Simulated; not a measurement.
# From PBE to G0W0: InSe (layers cut from the bulk crystal)

Aim: the quasiparticle gap of InSe (layers cut from the bulk crystal), starting from PBE.

Main program and level: unnamed code; PBE, then G0W0 on it, plane waves, PAW.

## 1. The structure

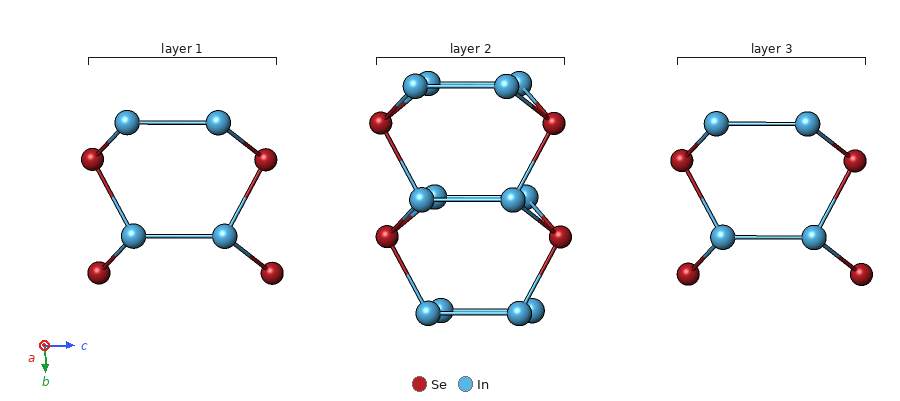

Start, viewed from the side, with the c axis across the page; selenium red, indium blue. 1×2×1 cells are drawn. Some periodic images of atoms are drawn too.

The cell holds 12 atoms: 6 Se and 6 In. Cell: a = 4.047 Å, b = 4.047 Å, c = 73.900 Å, α = 90.0°, β = 90.0°, γ = 120.0°. It derives from InSe. Regions: layer 1, 4 atoms (2 Se and 2 In); layer 2, 4 atoms (2 Se and 2 In); layer 3, 4 atoms (2 Se and 2 In). Vacuum lies along c.

As a file:

```cif
data_structure
_symmetry_space_group_name_H-M 'P 1'
_symmetry_Int_Tables_number 1
_cell_length_a 4.0473
_cell_length_b 4.0473
_cell_length_c 73.9000
_cell_angle_alpha 90.000
_cell_angle_beta 90.000
_cell_angle_gamma 120.000
_cell_volume 1048.36
loop_
_atom_site_label
_atom_site_type_symbol
_atom_site_fract_x
_atom_site_fract_y
_atom_site_fract_z
_atom_site_occupancy
Se1 Se 0.33333 0.66667 0.34195 1
In2 In 0.66667 0.33333 0.35896 1
In3 In 0.66667 0.33333 0.39677 1
Se4 Se 0.33333 0.66667 0.41377 1
Se5 Se 0.66667 0.33333 0.46409 1
In6 In 0.00000 0.00000 0.48109 1
In7 In 0.00000 0.00000 0.51891 1
Se8 Se 0.66667 0.33333 0.53591 1
Se9 Se 0.33333 0.66667 0.58623 1
In10 In 0.66667 0.33333 0.60323 1
In11 In 0.66667 0.33333 0.64104 1
Se12 Se 0.33333 0.66667 0.65805 1
```

The start is a generated structure, not a measured one. At the settings of the band run the largest force is still 0.08 eV/Å. The default PAW set here is soft_2. Its files were made with PBE. The Coulomb interaction is cut off across the vacuum.

## 2. Relaxing the structure

The structure is relaxed first.

This step: DFT, PBE-D3(BJ), plane waves, PAW.

The input, input.yaml:

```yaml
crystal:
  lattice:
    - [4.0473293151, 0.0, 0.0]
    - [-2.0236646575, 3.5050900044, 0.0]
    - [0.0, 0.0, 73.9]
  atoms:
    - { symbol: Se, position: [0.33333333, 0.66666666, 0.3419528474] }
    - { symbol: In, position: [0.66666667, 0.33333334, 0.358956825] }
    - { symbol: In, position: [0.66666667, 0.33333334, 0.3967662489] }
    - { symbol: Se, position: [0.33333333, 0.66666666, 0.4137702264] }
    - { symbol: Se, position: [0.66666667, 0.33333334, 0.4640874548] }
    - { symbol: In, position: [0.0, 0.0, 0.4810945082] }
    - { symbol: In, position: [0.0, 0.0, 0.5189054918] }
    - { symbol: Se, position: [0.66666667, 0.33333334, 0.5359125452] }
    - { symbol: Se, position: [0.33333333, 0.66666666, 0.5862297736] }
    - { symbol: In, position: [0.66666667, 0.33333334, 0.6032337511] }
    - { symbol: In, position: [0.66666667, 0.33333334, 0.641043175] }
    - { symbol: Se, position: [0.33333333, 0.66666666, 0.6580471526] }
  periodic: [true, true, false]
kpoints:
  mp_grid: { grid: [6, 6, 1] }
hamiltonian:
  xc: pbe
  dispersion: d3bj
scf:
  occupations: { method: fermi_dirac, width: 0.02 }
relax:
  f_tol: 0.01
  max_steps: 100
  cell: {}
```

Started as:

```console
$ dft run input.yaml --threads 3 --pin off --max-ram 92160MiB --backend cuda --events-out ev --progress --plain --runs-dir out --devices 1 --max-vram 13GiB
```

Numbers of over 12 decimals in the logs are rounded to 6 here.

Output:

```text
GPUs: using 1 of 1 available (devices: 1).
Engine: dft, x86_64-unknown-linux-gnu
Pseudopotentials: kind: paw
Pseudopotential: Se, paw, valence charge 16, recommended cutoff 420 eV (normal), Se.paw
Pseudopotential: In, paw, valence charge 13, recommended cutoff 420 eV (normal), In.paw
Functional definition: PBE
  parameter kappa = 0.804
  parameter beta = 0.066725
  exchange = pbe_x(kappa = kappa, mu = beta*pi^2/3)
  correlation = pbe_c(beta = beta)
device memory: the entry about to start is reckoned to put 6.8 GiB on a device that reports 40.8 GiB free (of which the cap on the GPU budget leaves the run 13.0 GiB)
GPU FFT provider: cuFFT
GPU libraries: cuBLAS 13.8.2, cuFFT 12.4.0, cuSOLVER 12.3.4
Crystal: 12 atoms, lattice volume = 1048.364 Å³
Basis set: ecut = 420 eV, 20515 PW (Γ), exchange–correlation on 60×60×1000 points (8 copies of the dense FFT grid, shifted against one another)
Bands: 105, of which v1, the nominal top of the filled ones, is band 87 counted from 1 (86 counted from 0)
Symmetry: 12 space group operations
Space group: P-6m2 (ITA 187), of the structure as read, at distance tolerance 1.0e-4 Å
k-points: 7 of 36 (time reversal used)
Non-local potential: Se, projectors of the file, l = 0: 2, l = 1: 2, l = 2: 3, l = 3: 1
Non-local potential: In, projectors of the file, l = 0: 2, l = 1: 2, l = 2: 2, l = 3: 2
PAW form: soft (Blöchl's): semilocal exchange-correlation on the pseudo side does not see the compensation charge
PAW one-centre angular grid: Se, 590 points (default); XC on 64 Gauss nodes
PAW one-centre angular grid: In, 590 points (default); XC on 64 Gauss nodes
Initial density: superposition of atomic densities (neutral atoms: chi_scale 0, normalization atom), corrected by the library's trained network
Initial wavefunctions: pseudopotential atomic-orbital guess
GPU buffer pool allocated for 450000 grid points (all kernels)
GPU transforms: local potential and band sums: pruned to the plane-wave sphere, on 27×27×500
Functional: x = pbe(κ = 0.804, μ = 0.219515), c = pbe(β = 0.066725)
SCF iter   1: F=—  HF=-66410.812604 eV  |F-HF|=—  |Δ(HF+E_count)|=         —  Δρ=1.13e-3  dr2=4.19e-2  ethr=1.77e-3  ⟨swp⟩=9.1  Hψ=3463  notcnv=0  defer=14
preconditioner: auto → Resta (q_TF=auto, 2.023 Å⁻¹)  ε∞=1.8  [insulator: Δε(μ)=1.016 eV  Ē_g=13.871 eV  σ=0.020 eV  W_gap=1.00  n_scr=184 (ndim 8)  ℏωp=12.2 eV  f_vac=0.644  D(μ)=0.00/eV (n_scr^D=0)  ε∞_Penn≈1.8  vacuum switching on, ρ_ref=1.4e-2 e/Å³]
SCF iter   2: F=—  HF=-66410.815897 eV  |F-HF|=—  |Δ(HF+E_count)|=   3.29e-3  Δρ=7.60e-4  dr2=7.60e-2  ethr=2.41e-5  ⟨swp⟩=3.6  Hψ=1476  notcnv=0  defer=81
SCF iter   3: F=—  HF=-66410.809772 eV  |F-HF|=—  |Δ(HF+E_count)|=   6.12e-3  Δρ=3.90e-4  dr2=1.30e-2  ethr=2.41e-5  ⟨swp⟩=2.3  Hψ=804  notcnv=0  defer=81
SCF iter   4: F=—  HF=-66410.809289 eV  |F-HF|=—  |Δ(HF+E_count)|=   4.83e-4  Δρ=1.91e-4  dr2=5.75e-4  ethr=7.49e-6  ⟨swp⟩=2.9  Hψ=863  notcnv=0  defer=81
SCF iter   5: F=—  HF=-66410.808664 eV  |F-HF|=—  |Δ(HF+E_count)|=   6.26e-4  Δρ=7.78e-5  dr2=8.77e-5  ethr=3.30e-7  ⟨swp⟩=3.0  Hψ=1143  notcnv=0  defer=81
SCF iter   6: F=—  HF=-66410.809309 eV  |F-HF|=—  |Δ(HF+E_count)|=   6.46e-4  Δρ=3.18e-5  dr2=1.43e-5  ethr=5.04e-8  ⟨swp⟩=2.9  Hψ=1310  notcnv=0  defer=81
SCF iter   7: F=—  HF=-66410.809313 eV  |F-HF|=—  |Δ(HF+E_count)|=   3.11e-6  Δρ=1.15e-5  dr2=2.05e-6  ethr=8.19e-9  ⟨swp⟩=2.7  Hψ=1226  notcnv=0  defer=81
SCF iter   8: F=—  HF=-66410.809313 eV  |F-HF|=—  |Δ(HF+E_count)|=   5.33e-7  Δρ=2.84e-6  dr2=4.12e-7  ethr=1.18e-9  ⟨swp⟩=3.0  Hψ=1377  notcnv=0  defer=81
SCF iter   9: F=-66410.809313 eV  HF=-66410.809313 eV  |F-HF|=4.71e-8  |Δ(HF+E_count)|=   4.59e-8  Δρ=1.46e-6  dr2=7.05e-8  ethr=5.75e-11  ⟨swp⟩=6.0  Hψ=2687  notcnv=0
SCF 1 converged in 9 iterations: F = -66410.809313 eV  dr2 = 7.05e-8
  greatest PAW one-centre occupation: 1.000 electrons in one spin orbital (limit 2), on the Se atom at site 4 (counted from 0), in its partial waves of l = 2
relax step   1: F+E_penalty+E_count = -66410.80931299 eV  Δ(F+E_penalty+E_count) = +0.000e0 eV  max|allowed force component| = 2.465e-1 eV/Å  Δτ_max = 0.0000 Å  P = +0.160 N/m  Ω = 1048.364 Å³  fix = [c, alpha, beta]  reactions: c +0.000 N/m  (9 SCF iters, dr2 threshold 1.00e-7 eV, accepted)
[... from here on, the SCF cycles and remarks between the steps are left out ...]
relax step   2: F+E_penalty+E_count = -66410.82023892 eV  Δ(F+E_penalty+E_count) = -1.093e-2 eV  max|allowed force component| = 3.215e-1 eV/Å  Δτ_max = 0.1915 Å  P = -1.810 N/m  Ω = 1030.919 Å³  energy of the carried Pulay correction = +1.106e-3 eV  fix = [c, alpha, beta]  reactions: c -0.000 N/m  (9 SCF iters, dr2 threshold 1.20e-6 eV, accepted)
relax step   3: F+E_penalty+E_count = -66410.89444567 eV  Δ(F+E_penalty+E_count) = -7.421e-2 eV  max|allowed force component| = 4.963e-2 eV/Å  Δτ_max = 0.1937 Å  P = -0.350 N/m  Ω = 1035.356 Å³  energy of the carried Pulay correction = +8.219e-4 eV  fix = [c, alpha, beta]  reactions: c -0.000 N/m  (9 SCF iters, dr2 threshold 1.20e-6 eV, accepted)
relax step   4: F+E_penalty+E_count = -66410.92850497 eV  Δ(F+E_penalty+E_count) = -3.406e-2 eV  max|allowed force component| = 3.767e-2 eV/Å  Δτ_max = 0.1951 Å  P = +0.259 N/m  Ω = 1034.638 Å³  energy of the carried Pulay correction = +8.678e-4 eV  fix = [c, alpha, beta]  reactions: c +0.000 N/m  (10 SCF iters, dr2 threshold 1.54e-7 eV, accepted)
relax step   5: F+E_penalty+E_count = -66410.95015862 eV  Δ(F+E_penalty+E_count) = -2.165e-2 eV  max|allowed force component| = 2.224e-2 eV/Å  Δτ_max = 0.1944 Å  P = +0.304 N/m  Ω = 1036.508 Å³  energy of the carried Pulay correction = +7.484e-4 eV  fix = [c, alpha, beta]  reactions: c +0.000 N/m  (10 SCF iters, dr2 threshold 8.87e-8 eV, accepted)
relax step   6: F+E_penalty+E_count = -66410.95347061 eV  Δ(F+E_penalty+E_count) = -3.312e-3 eV  max|allowed force component| = 1.491e-2 eV/Å  Δτ_max = 0.1518 Å  P = +0.147 N/m  Ω = 1041.030 Å³  energy of the carried Pulay correction = +4.613e-4 eV  fix = [c, alpha, beta]  reactions: c +0.000 N/m  (10 SCF iters, dr2 threshold 3.09e-8 eV, accepted)
relax step   7: F+E_penalty+E_count = -66410.95410205 eV  Δ(F+E_penalty+E_count) = -6.314e-4 eV  max|allowed force component| = 3.422e-3 eV/Å  Δτ_max = 0.0399 Å  P = +0.045 N/m  Ω = 1041.662 Å³  energy of the carried Pulay correction = +4.213e-4 eV  fix = [c, alpha, beta]  reactions: c +0.000 N/m  (9 SCF iters, dr2 threshold 1.39e-8 eV, accepted)
relax step   8: F+E_penalty+E_count = -66410.95365099 eV  Δ(F+E_penalty+E_count) = +4.511e-4 eV  max|allowed force component| = 3.402e-3 eV/Å  Δτ_max = 0.0000 Å  P = +0.045 N/m  Ω = 1041.662 Å³  fix = [c, alpha, beta]  reactions: c +0.000 N/m  stress off target by 4.50e-2 N/m on what of the cell is left free  SCF on the basis re-selected at this cell (its energy is not comparable with the rows above)  (7 SCF iters)
basis re-selected at this cell: Δ(F+E_penalty+E_count) = +4.511e-4 eV, ΔP = -0.000 N/m vs the last step (what re-selecting the basis moved, of the pressure what is left beyond the Pulay correction that the steps carried, after the strain that the cell walked since its last selection, with what the two solves' SCF thresholds leave and, on support functions, any second-order correction that the steps lacked; it is no measure of the basis error at this ecutwfc). The dense FFT grid was sized anew with the basis: this SCF ran on 27×27×500 points, the steps before it on 30×30×500, so part of this shift can come from that change (see relax.cell in the input reference). [rest of the remark cut]
SCF converged after 7 iterations
Free energy (F): -66410.953651 eV
Harris-Foulkes:  -66410.953651 eV  (|F-HF|=1.46e-11)
Internal energy: -66410.953651 eV  (E = F + TS)
E sigma→0 (E₀):  -66410.953651 eV
Fermi energy:    -5.109161 eV
--- Per-component energies (eV) ---
  E_band       = -4909.517137
  E_kinetic    = 2166.624034
  E_local      = -2010171.998125  (includes V_loc(G=0)·N_el)
  E_nonlocal   = -1371.172224
  E_hartree    = 1003078.710210
  E_xc         = -1915.471883
  E_vxc        = -1182.526074  (∫ρ·V_xc dr)
  E_paw        = -36398.214430  (= ΣΔE_a)
  E_vpaw       = -507.861779  (= ΣTr[D̂ρ^β])
  E_aug_tail   = -0.003455  (compensation charges beyond the density's cutoff)
  E_ewald      = 978203.844791
  E_disp       = -3.272568  (pairwise vdW)
  E_smearing   = -0.000000  (= −TS)
  E_closure    = -0.000000  (closes the sum)
  Σ components = -66410.953651   (vs F -66410.953651, Δ=0.00e0)
--- Forces (eV/Å), atoms counted from 1 ---
  atom   1  Se     0.00000000     0.00000000     0.00034925
  atom   2  In     0.00000000    -0.00000000    -0.00275596
  atom   3  In    -0.00000000    -0.00000000     0.00235724
  atom   4  Se     0.00000000     0.00000000     0.00151111
  atom   5  Se     0.00000000     0.00000000    -0.00267247
  atom   6  In     0.00000000    -0.00000000    -0.00340235
  atom   7  In    -0.00000000    -0.00000000     0.00340235
  atom   8  Se     0.00000000     0.00000000     0.00267247
  atom   9  Se     0.00000000     0.00000000    -0.00151111
  atom  10  In     0.00000000    -0.00000000    -0.00235724
  atom  11  In     0.00000000    -0.00000000     0.00275596
  atom  12  Se     0.00000000     0.00000000    -0.00034925
  max |Σ_I F_I| component: 3.24e-17 eV/Å
--- 2D stress c σ (N/m, compression-positive) ---
        0.045020      -0.000000       0.000000
       -0.000000       0.045020       0.000000
        0.000000       0.000000       0.000000
  P = ½ c Tr σ = 0.0450 N/m
--- Band table (eV; the first three rows and the last of 7) ---
  k-point 0: bands = [... 83 lower, -6.3550, -6.3550, -6.0890, -5.5384, -4.6965, -4.1492, -3.7291, -3.1745, ... 14 higher]
  k-point 1: bands = [... 83 lower, -6.5941, -6.2063, -5.8835, -5.5692, -3.6056, -3.4457, -3.2570, -2.5364, ... 14 higher]
  k-point 2: bands = [... 83 lower, -7.0306, -6.4531, -6.3525, -6.2370, -3.6815, -3.6727, -3.4245, -3.4053, ... 14 higher]
  k-point 6: bands = [... 83 lower, -7.2453, -7.0905, -6.9740, -6.8617, -3.5441, -3.4294, -3.4049, -2.9373, ... 14 higher]
  ° read free of the cell's end (the report's vacuum.weakly_bound_levels)
--- Relaxed structure (7 steps of the walk, 7 accepted, 1 SCFs on fresh bases) ---
  F+E_penalty+E_count = -66410.95365099 eV   max|allowed force component| = 3.402e-3 eV/Å   (the final SCF, on the basis selected at the relaxed cell)
  cell:  # Å, volume = 1041.6622 Å³
    - [4.034372, -2.877504467843803e-11, 0.0]
    - [-2.017186, 3.493868, 0.0]
    - [0.0, 0.0, 73.9]
  atoms:
    - { symbol: Se, position: [0.333333, 0.666667, 0.351137] }
    - { symbol: In, position: [0.666667, 0.333333, 0.368596] }
    - { symbol: In, position: [0.666667, 0.333333, 0.406402] }
    - { symbol: Se, position: [0.333333, 0.666667, 0.423807] }
    - { symbol: Se, position: [0.666667, 0.333333, 0.463742] }
    - { symbol: In, position: [7.709882069497996e-18, 3.3923481353945367e-17, 0.481108] }
    - { symbol: In, position: [7.709882069497996e-18, 3.3923481353945367e-17, 0.518892] }
    - { symbol: Se, position: [0.666667, 0.333333, 0.536258] }
    - { symbol: Se, position: [0.333333, 0.666667, 0.576193] }
    - { symbol: In, position: [0.666667, 0.333333, 0.593598] }
    - { symbol: In, position: [0.666667, 0.333333, 0.631404] }
    - { symbol: Se, position: [0.333333, 0.666667, 0.648863] }
```

Run time: 31 s. Hardware: 1 × NVIDIA H100 80GB HBM3 (shared by 6 runs) with 3 threads of AMD EPYC 7R13 (Zen 3), shared host; peak memory 1.2 GiB; 53 s of CPU time.

Step by step:

| step | energy less that of the first step (eV) | largest force component (eV/Å) | volume (Å³) |
| --- | --- | --- | --- |
| 1 | 0.0000 | 0.2465 | 1048.36 |
| 2 | -0.0109 | 0.3215 | 1030.92 |
| 3 | -0.0851 | 0.0496 | 1035.36 |
| 4 | -0.1192 | 0.0377 | 1034.64 |
| 5 | -0.1408 | 0.0222 | 1036.51 |
| 6 | -0.1442 | 0.0149 | 1041.03 |
| 7 | -0.1448 | 0.0034 | 1041.66 |
| 8* | -0.1443 | 0.0034 | 1041.66 |

Relaxation steps marked * repeat the geometry before them on a plane-wave basis chosen anew for their cell, so energy and pressure can jump there.

The run keeps the 12 symmetry operations that it works with, so distortions that break them were not tested.

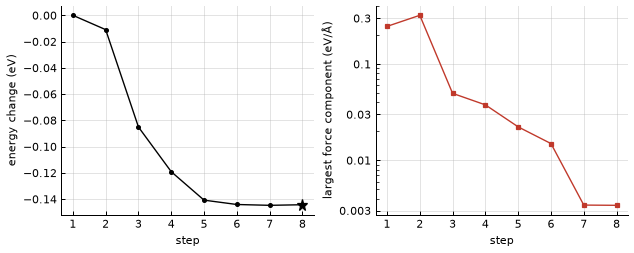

Energy and largest force along the relaxation. Stars mark steps on a basis chosen anew.

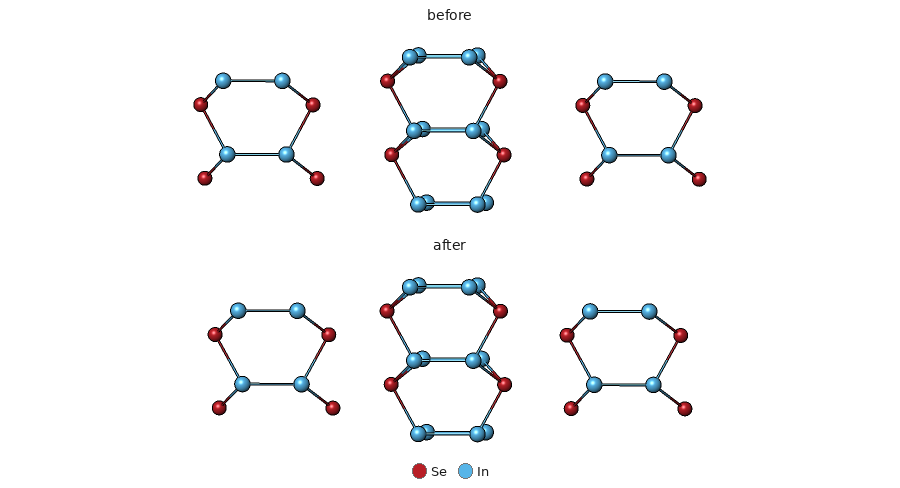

The structure before and after the relaxation, drawn at the same scale.

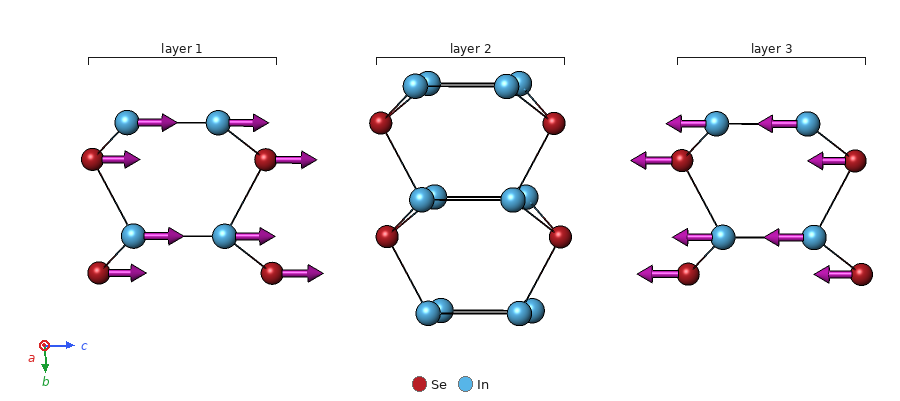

Displacements in the relaxation, exaggerated, measured against the changing cell; the longest in the cell stands for 0.74 Å. 1×2×1 cells are drawn. Some periodic images of atoms are drawn too.

| cell as run | before | after | change |
| --- | --- | --- | --- |
| a (Å) | 4.047 | 4.034 | -0.3 % |
| b (Å) | 4.047 | 4.034 | -0.3 % |

The atoms that moved most (Å, along periodic axes as changes of fractional coordinates times the final cell, across vacuum about the mean position):

| atom | dx | dy | dz | length |
| --- | --- | --- | --- | --- |
| Se9 | 0.000 | 0.000 | -0.742 | 0.742 |
| Se4 | 0.000 | 0.000 | 0.742 | 0.742 |
| In11 | 0.000 | 0.000 | -0.712 | 0.712 |
| In2 | 0.000 | 0.000 | 0.712 | 0.712 |
| In10 | 0.000 | 0.000 | -0.712 | 0.712 |
| In3 | 0.000 | 0.000 | 0.712 | 0.712 |
| Se12 | 0.000 | 0.000 | -0.679 | 0.679 |
| Se1 | 0.000 | 0.000 | 0.679 | 0.679 |

The program's warnings for this run: band table not solved further.

(Part 1 of 3 ends here.)

[Paths, hosts, dates, memory and timing lines, banners, echoed tables and standing remarks are left out of the program output.]

[Logs are printed without paths, hosts, clocks, repeated set-up lines and the standing remarks that a program may print on its own settings, such as how far it seeks lower states.]

[Runs of the session that timed out or met a known fault of the program may be left out.]

[Cells called generated may have been cut or substituted from an entry of the Crystallography Open Database or the Materials Project.]

[Hosts, paths, dates, database ids (printed as entryN), source tags and the programs' standing remarks are cut or masked in the printed files.]
